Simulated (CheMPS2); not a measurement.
# DMRG/STO-3G run of [AlH4]− (SMILES [H][Al-]([H])([H])[H])

What is the vertical ionisation energy of [AlH4]− at DMRG/STO-3G? 

Program for the calculation: CheMPS2 1.8.12.

2 further runs of the same task are left out: 2 set aside as unsound or not needed.

## Step 1: Starting point

[AlH4]−: 5 atoms, total charge -1, spin state singlet. As SMILES, `[H][Al-]([H])([H])[H]`. Geometry: a GFN2-xTB relaxation, a rough one for these elements and not checked as a minimum.

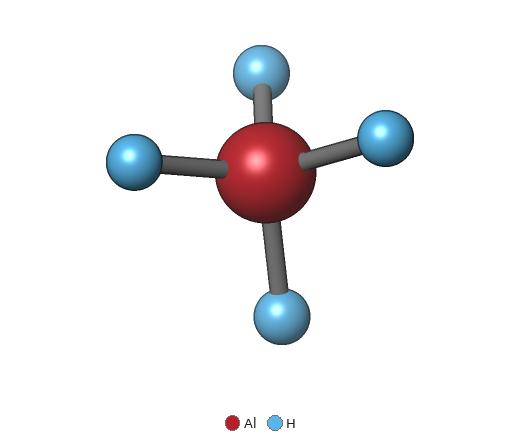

Viewed from a chosen angle; aluminium red, hydrogen blue.

## Step 2: The energy at DMRG/STO-3G

integrals.py reads:

```python
import numpy as np
from pyscf import ao2mo, cc, dft, gto, lo, mcscf, mp, scf
from pyscf.tools import fcidump

geom = """
Al    -0.00274010    -0.00204090    -0.00001890
H      0.02430188    -0.03650951     3.07471669
H      2.89135656     0.02456644    -1.04479178
H     -1.46247795     2.52112142    -0.98292215
H     -1.45044039    -2.50713744    -1.04700276
"""
mol = gto.M(
    atom=geom,
    basis="sto-3g",
    unit="bohr",
    charge=-1,
    spin=0,
    verbose=4,
)
print("nao = %d" % (mol.nao))
mf = scf.RHF(mol)
mf.conv_tol = 1e-10
mf.max_cycle = 200
mf.kernel()
if not mf.converged:
    mf = mf.newton().run(mf.mo_coeff, mf.mo_occ)
print(f"E(HF) = {mf.e_tot:.10f}")
# single-reference ladder for comparison
ref = mf
pt = mp.MP2(ref, frozen=5).run()
mycc = cc.CCSD(ref, frozen=5)
mycc.max_cycle = 150
mycc.kernel()
print("MP2 total energy = %.10f" % (pt.e_tot))
if mycc.converged:
    print("CCSD total energy = %.10f" % (mycc.e_tot))
    print(f"E(CCSD(T)) = {mycc.e_tot + mycc.ccsd_t():.10f}")
    print(f"T1 diagnostic = {mycc.get_t1_diagnostic():.4f}")
# a few density functionals on the same geometry and basis
ks = dft.RKS(mol, xc="pbe0").set(conv_tol=1e-9, verbose=3).run()
if ks.converged:
    print(f"E(PBE0) = {ks.e_tot:.8f}")
ks = dft.RKS(mol, xc="r2scan").set(conv_tol=1e-9, verbose=3).run()
if ks.converged:
    print(f"E(r2SCAN) = {ks.e_tot:.8f}")
ks = dft.RKS(mol, xc="pbe").set(conv_tol=1e-9, verbose=3).run()
if ks.converged:
    print(f"E(PBE) = {ks.e_tot:.8f}")
# split localisation
mo = mf.mo_coeff.copy()
for a, b in ((5, 9), (9, 13)):
    if b - a > 1:
        mo[:, a:b] = lo.PM(mol, mo[:, a:b]).kernel()
mf.mo_coeff = mo
# write the integrals of the correlated orbitals
cas = mcscf.CASCI(mf, 8, 8)
h1, ecore = cas.get_h1eff()
fcidump.from_integrals("FCIDUMP", h1, cas.get_h2eff(), 8, 8, nuc=ecore, ms=0)
# exact diagonalisation in the same space
ci = mcscf.CASCI(mf, 8, (4, 4))
ci.fix_spin_(ss=0)
ci.fcisolver.conv_tol = 1e-10
ci.fcisolver.max_cycle = 200
ci.kernel()
print(f"exact diagonalisation = {ci.e_tot:.10f}")
```

dmrg.input reads:

```
FCIDUMP = FCIDUMP
GROUP = 0
MULTIPLICITY = 1
NELECTRONS = 8
IRREP = 0
EXCITATION = 0
SWEEP_STATES = 12, 25, 50, 100, 100
SWEEP_ENERGY_CONV = 1e-04, 1e-04, 1e-04, 1e-04, 1e-06
SWEEP_MAX_SWEEPS = 2, 3, 2, 2, 6
SWEEP_NOISE_PREFAC = 0.5, 0.05, 0.05, 0.005, 0.0
SWEEP_DVDSON_RTOL = 3e-05, 3e-05, 3e-05, 3e-05, 3e-06
NOCC = 0
NACT = 8
NVIR = 0
MOLCAS_FIEDLER = TRUE
PRINT_CORR = TRUE
TMP_FOLDER = .
```

Started as:

```bash
$ python integrals.py && chemps2 --file=dmrg.input
```

What it wrote:

```text
$ python integrals.py

[INPUT] verbose = 4
[INPUT] num. atoms = 5
[INPUT] num. electrons = 18
[INPUT] charge = -1
[INPUT] spin (= nelec alpha-beta = 2S) = 0
[INPUT] symmetry False subgroup None
[INPUT] Mole.unit = bohr
[INPUT] Symbol           X                Y                Z      unit          X                Y                Z       unit  Magmom
[INPUT]  1 Al    -0.001449998476  -0.001079997770  -0.000010001449 AA   -0.002740100000  -0.002040900000  -0.000018900000 Bohr   0.0
[INPUT]  2 H      0.012860001079  -0.019320000674   1.627070002383 AA    0.024301880000  -0.036509510000   3.074716690000 Bohr   0.0
[INPUT]  3 H      1.530040000196   0.013000000201  -0.552880000133 AA    2.891356560000   0.024566440000  -1.044791780000 Bohr   0.0
[INPUT]  4 H     -0.773910002613   1.334120001426  -0.520140001888 AA   -1.462477950000   2.521121420000  -0.982922150000 Bohr   0.0
[INPUT]  5 H     -0.767540000186  -1.326719997892  -0.554050000362 AA   -1.450440390000  -2.507137440000  -1.047002760000 Bohr   0.0

nuclear repulsion = 18.097726279675
number of shells = 9
number of NR pGTOs = 39
number of NR cGTOs = 13
basis = sto-3g
ecp = {}
CPU time:         1.28
nao = 13

******** <class 'pyscf.scf.hf.RHF'> ********
method = RHF
initial guess = minao
damping factor = 0
level_shift factor = 0
DIIS = <class 'pyscf.scf.diis.CDIIS'>
diis_start_cycle = 1
diis_space = 8
diis_damp = 0
SCF conv_tol = 1e-10
SCF conv_tol_grad = None
SCF max_cycles = 200
direct_scf = True
direct_scf_tol = 1e-13
chkfile to save SCF result = tmpyrspitcg
max_memory 1800 MB (current use 108 MB)
Set gradient conv threshold to 1e-05
Initial guess from minao.
init E= -240.56035940637
  HOMO = -0.293478817540253  LUMO = 0.34898669387257  gap/eV = 17.48238
cycle= 1 E= -241.138545012524  delta_E= -0.578  |g|= 0.116  |ddm|=  1.9
  HOMO = -0.0470670742334369  LUMO = 0.804501700786342  gap/eV = 23.17237
cycle= 2 E= -241.146538321366  delta_E= -0.00799  |g|= 0.0293  |ddm|= 0.225
  HOMO = -0.0513010935721685  LUMO = 0.808754942095336  gap/eV = 23.40332
cycle= 3 E= -241.147083377002  delta_E= -0.000545  |g|= 0.00146  |ddm|= 0.0733
  HOMO = -0.0507869191704945  LUMO = 0.809459971770796  gap/eV = 23.40851
cycle= 4 E= -241.147083912118  delta_E= -5.35e-07  |g|= 7.1e-05  |ddm|= 0.00191
  HOMO = -0.0507522572520716  LUMO = 0.809457399418984  gap/eV = 23.40750
cycle= 5 E= -241.147083912868  delta_E= -7.5e-10  |g|= 1.2e-06  |ddm|= 4.94e-05
  HOMO = -0.0507522188143759  LUMO = 0.809459487677559  gap/eV = 23.40755
cycle= 6 E= -241.147083912869  delta_E= -5.68e-13  |g|= 1.35e-07  |ddm|= 2.52e-06
  HOMO = -0.05075220057211  LUMO = 0.809459473476449  gap/eV = 23.40755
Extra cycle  E= -241.147083912869  delta_E= 5.68e-14  |g|= 3.18e-08  |ddm|= 2.88e-07
converged SCF energy = -241.147083912869
E(HF) = -241.1470839129

******** <class 'pyscf.mp.mp2.RMP2'> ********
nocc = 4, nmo = 8
frozen orbitals 5
max_memory 1800 MB (current use 123 MB)
E(RMP2) = -241.188031038745  E_corr = -0.0409471258763341
E(SCS-RMP2) = -241.195676590886  E_corr = -0.0485926780174175
E_corr(same-spin) = -0.000627545808673101
E_corr(oppo-spin) = -0.040319580067661

******** <class 'pyscf.cc.ccsd.CCSD'> ********
CC2 = 0
CCSD nocc = 4, nmo = 8
frozen orbitals 5
max_cycle = 150
direct = 0
conv_tol = 1e-07
conv_tol_normt = 1e-05
diis_space = 6
diis_start_cycle = 0
diis_start_energy_diff = 1e+09
max_memory 1800 MB (current use 123 MB)
Init t2, MP2 energy = -241.18803103875  E_corr(MP2) -0.0409471258816717
Init E_corr(CCSD) = -0.0409471258816722
cycle = 1  E_corr(CCSD) = -0.0531527019241579  dE = -0.012205576  norm(t1,t2) = 0.0399458
cycle = 2  E_corr(CCSD) = -0.0573977044774773  dE = -0.00424500255  norm(t1,t2) = 0.0150743
cycle = 3  E_corr(CCSD) = -0.0598434715235768  dE = -0.00244576705  norm(t1,t2) = 0.00564721
cycle = 4  E_corr(CCSD) = -0.0598450023726134  dE = -1.53084904e-06  norm(t1,t2) = 0.000349922
cycle = 5  E_corr(CCSD) = -0.0598477068594463  dE = -2.70448683e-06  norm(t1,t2) = 8.55424e-05
cycle = 6  E_corr(CCSD) = -0.0598490873490921  dE = -1.38048965e-06  norm(t1,t2) = 1.40331e-05
cycle = 7  E_corr(CCSD) = -0.0598488254803486  dE = 2.61868744e-07  norm(t1,t2) = 2.51988e-06
cycle = 8  E_corr(CCSD) = -0.0598488928511016  dE = -6.7370753e-08  norm(t1,t2) = 3.61063e-07
CCSD converged
E(CCSD) = -241.2069328057197  E_corr = -0.05984889285110156
MP2 total energy = -241.1880310387
CCSD total energy = -241.2069328057
CCSD(T) correction = -0.000315260223421383
E(CCSD(T)) = -241.2072480659
T1 diagnostic = 0.0087
radial grids:
    Treutler-Ahlrichs [JCP 102, 346 (1995); DOI:10.1063/1.469408] (M4) radial grids

becke partition: Becke, JCP 88, 2547 (1988); DOI:10.1063/1.454033
pruning grids: <function nwchem_prune at 0x7069c358fb00>
grids dens level: 3
symmetrized grids: False
atomic radii adjust function: <function treutler_atomic_radii_adjust at 0x7069c35c00e0>
tot grids = 58416
converged SCF energy = -241.623393989582
E(PBE0) = -241.62339399
radial grids:
    Treutler-Ahlrichs [JCP 102, 346 (1995); DOI:10.1063/1.469408] (M4) radial grids

becke partition: Becke, JCP 88, 2547 (1988); DOI:10.1063/1.454033
pruning grids: <function nwchem_prune at 0x7069c358fb00>
grids dens level: 3
symmetrized grids: False
atomic radii adjust function: <function treutler_atomic_radii_adjust at 0x7069c35c00e0>
tot grids = 58416
converged SCF energy = -241.717718195889
E(r2SCAN) = -241.71771820
radial grids:
    Treutler-Ahlrichs [JCP 102, 346 (1995); DOI:10.1063/1.469408] (M4) radial grids

[... 6 lines left out ...]
converged SCF energy = -241.582586364097
[... 58 lines left out ...]
sorting_mo_energy = False
[... 14 lines left out ...]
CASCI converged
[... 54 lines left out ...]
***     Minimum energy           = -241.20499827119
***     Maximum discarded weight = 0
[... 16 lines left out ...]
***     Minimum energy           = -241.206764312328
***     Maximum discarded weight = 0.000333550273906014
[... 6 lines left out ...]
***     Minimum energy           = -241.206957309166
***     Maximum discarded weight = 0.000324831196206973
[... 5 lines left out ...]
***     Minimum energy           = -241.206957309206
***     Maximum discarded weight = 0.000321662165750304
[... 7 lines left out ...]
***     Maximum discarded weight during the last sweep     = 0.000321662165750304
[... 5 lines left out ...]
***     Minimum energy           = -241.207329883229
***     Maximum discarded weight = 4.53374744393825e-06
[... 5 lines left out ...]
***     Minimum energy           = -241.207330313356
***     Maximum discarded weight = 4.56055320591845e-06
[... 6 lines left out ...]
***     Minimum energy           = -241.207339183984
***     Maximum discarded weight = 4.43349220959704e-06
[... 5 lines left out ...]
***     Minimum energy           = -241.207339184054
***     Maximum discarded weight = 4.43695094778144e-06
[... 7 lines left out ...]
***     Maximum discarded weight during the last sweep     = 4.43695094778144e-06
[... 5 lines left out ...]
***     Minimum energy           = -241.207345859553
***     Maximum discarded weight = 2.91207732251638e-11
[... 5 lines left out ...]
***     Minimum energy           = -241.207346613542
***     Maximum discarded weight = 9.12758224472437e-10
[... 7 lines left out ...]
***     Maximum discarded weight during the last sweep     = 9.12758224472437e-10
[... 2 lines left out ...]
******************************************************************
***  Information on left sweep 0 of instruction 3:
***     Elapsed wall time        = 0.154817 seconds
***     Minimum energy           = -241.207346613488
***     Maximum discarded weight = 1.65840904039652e-15
******************************************************************
[... 6 site updates ...]
******************************************************************
***  Information on right sweep 0 of instruction 3:
***     Elapsed wall time        = 0.126545 seconds
***     Minimum energy           = -241.207346613488
***     Maximum discarded weight = 1.06431215766024e-33
***     Energy difference with respect to previous leftright sweep = 2.45645992436039e-09
******************************************************************
***  Information on completed instruction 3:
***     The reduced virtual dimension DSU(2)               = 100
***     The total number of reduced MPS variables          = 3224
***     Minimum energy encountered during all instructions = -241.207346613542
***     Minimum energy encountered during the last sweep   = -241.207346613488
***     Maximum discarded weight during the last sweep     = 1.06431215766024e-33
******************************************************************
[... 6 site updates ...]
******************************************************************
***  Information on left sweep 0 of instruction 4:
***     Elapsed wall time        = 0.161888 seconds
***     Minimum energy           = -241.207346613575
***     Maximum discarded weight = 3.52074992923368e-37
******************************************************************
[... 6 site updates ...]
******************************************************************
***  Information on right sweep 0 of instruction 4:
***     Elapsed wall time        = 0.129371 seconds
***     Minimum energy           = -241.207346613575
***     Maximum discarded weight = 1.68344065150033e-37
***     Energy difference with respect to previous leftright sweep = 8.62598881212762e-11
******************************************************************
***  Information on completed instruction 4:
***     The reduced virtual dimension DSU(2)               = 100
***     The total number of reduced MPS variables          = 3224
***     Minimum energy encountered during all instructions = -241.207346613575
***     Minimum energy encountered during the last sweep   = -241.207346613575
***     Maximum discarded weight during the last sweep     = 1.68344065150033e-37
******************************************************************
********************************************
***  2-RDM and Correlations calculation  ***
********************************************
   N(N-1)                     = 56
   Double trace of DMRG 2-RDM = 56
   Econst + 0.5 * trace(2DM-A * Ham) = -241.207346613575
   NOON of irrep A = [ 1.98255781565644 , 1.9748455137119 , 1.9748199731365 , 1.97481078591978 , 0.0363935684984974 , 0.0188822548982447 , 0.0188502589607211 , 0.018839829217925 ].
   Single-orbital entropies (Hamiltonian index order is used!) = [ 0.0744103512130774 , 0.0745556121163175 , 0.0744768779154152 , 0.0744964876781405 , 0.117749632902424 , 0.0782876375799652 , 0.0782418661064554 , 0.0935951774225617 ].
   Idistance(0) = 0.568058963159549
   Idistance(1) = 1.13635636960333
   Idistance(2) = 2.7594494325096
***************************************************
***  Timing information 2-RDM and Correlations  ***
***************************************************
***     Elapsed wall time        = 0.136802 seconds
***************************************************
--------------------------------------------------------
Spin correlation function = 4 * ( < S_i^z S_j^z > - < S_i^z > * < S_j^z > )
Hamiltonian index order is used!

   Columns 1 to 8

    0.001879   -0.000450   -0.000451   -0.000451    0.000026    0.000007   -0.000545   -0.000014
   -0.000450    0.001878   -0.000450   -0.000450   -0.000338    0.000006    0.000005   -0.000201
   -0.000451   -0.000450    0.001880   -0.000452   -0.000339    0.000006    0.000006   -0.000201
[... 4 lines of this table left out ...]
   -0.000014   -0.000201   -0.000201   -0.000014   -0.009119   -0.000587   -0.000589    0.010724

--------------------------------------------------------
Spin-flip correlation function = < S_i^+ S_j^- > + < S_i^- S_j^+ >
Hamiltonian index order is used!

   Columns 1 to 8

    0.001879   -0.000450   -0.000451   -0.000451    0.000026    0.000007   -0.000545   -0.000014
   -0.000450    0.001878   -0.000450   -0.000450   -0.000338    0.000006    0.000005   -0.000201
   -0.000451   -0.000450    0.001880   -0.000452   -0.000339    0.000006    0.000006   -0.000201
[... 4 lines of this table left out ...]
   -0.000014   -0.000201   -0.000201   -0.000014   -0.009119   -0.000587   -0.000589    0.010724

--------------------------------------------------------
Density correlation function = < n_i n_j > - < n_i > * < n_j >
Hamiltonian index order is used!

   Columns 1 to 8

    0.044366    0.000489    0.000490    0.000491   -0.001496   -0.001214   -0.042247   -0.000878
    0.000489    0.044496    0.000489    0.000489   -0.025648   -0.001242   -0.001245   -0.017829
    0.000490    0.000489    0.044418    0.000491   -0.025625   -0.001239   -0.001242   -0.017781
[... 4 lines of this table left out ...]
   -0.000878   -0.017829   -0.017781   -0.000878    0.009177    0.000612    0.000614    0.026963

--------------------------------------------------------
Singlet diradical correlation function = < d_i,up d_j,down > + < d_i,down d_j,up > - < d_i,up > * < d_j,down > - < d_i,down > * < d_j,up >
Hamiltonian index order is used!

   Columns 1 to 8

   -0.000002    0.000488    0.000488    0.000489    0.000262    0.000222    0.000790    0.000263
    0.000488   -0.000002    0.000487    0.000488    0.000518    0.000222    0.000222    0.000444
    0.000488    0.000487   -0.000002    0.000490    0.000519    0.000222    0.000222    0.000444
[... 4 lines of this table left out ...]
    0.000263    0.000444    0.000444    0.000263    0.009105    0.000605    0.000606   -0.000058

--------------------------------------------------------
Two-orbital mutual information = 0.5 * ( s1(i) + s1(j) - s2(i,j) ) * ( 1 - delta(i,j) )
Hamiltonian index order is used!

   Columns 1 to 8

    0           0.001606    0.001609    0.001613    0.001088    0.001313    0.060042    0.000985
    0.001606    0           0.001606    0.001607    0.030383    0.001335    0.001338    0.020069
    0.001609    0.001606    0           0.001615    0.030341    0.001341    0.001355    0.020032
[... 4 lines of this table left out ...]
    0.000985    0.020069    0.020032    0.000985    0.030324    0.001165    0.001168    0

--------------------------------------------------------
```

Wall time 9.3 s (1 thread of AMD EPYC 7R43 (Zen 3), shared host); peak memory 0.17 GiB.

(Continued in part 2 of 2.)
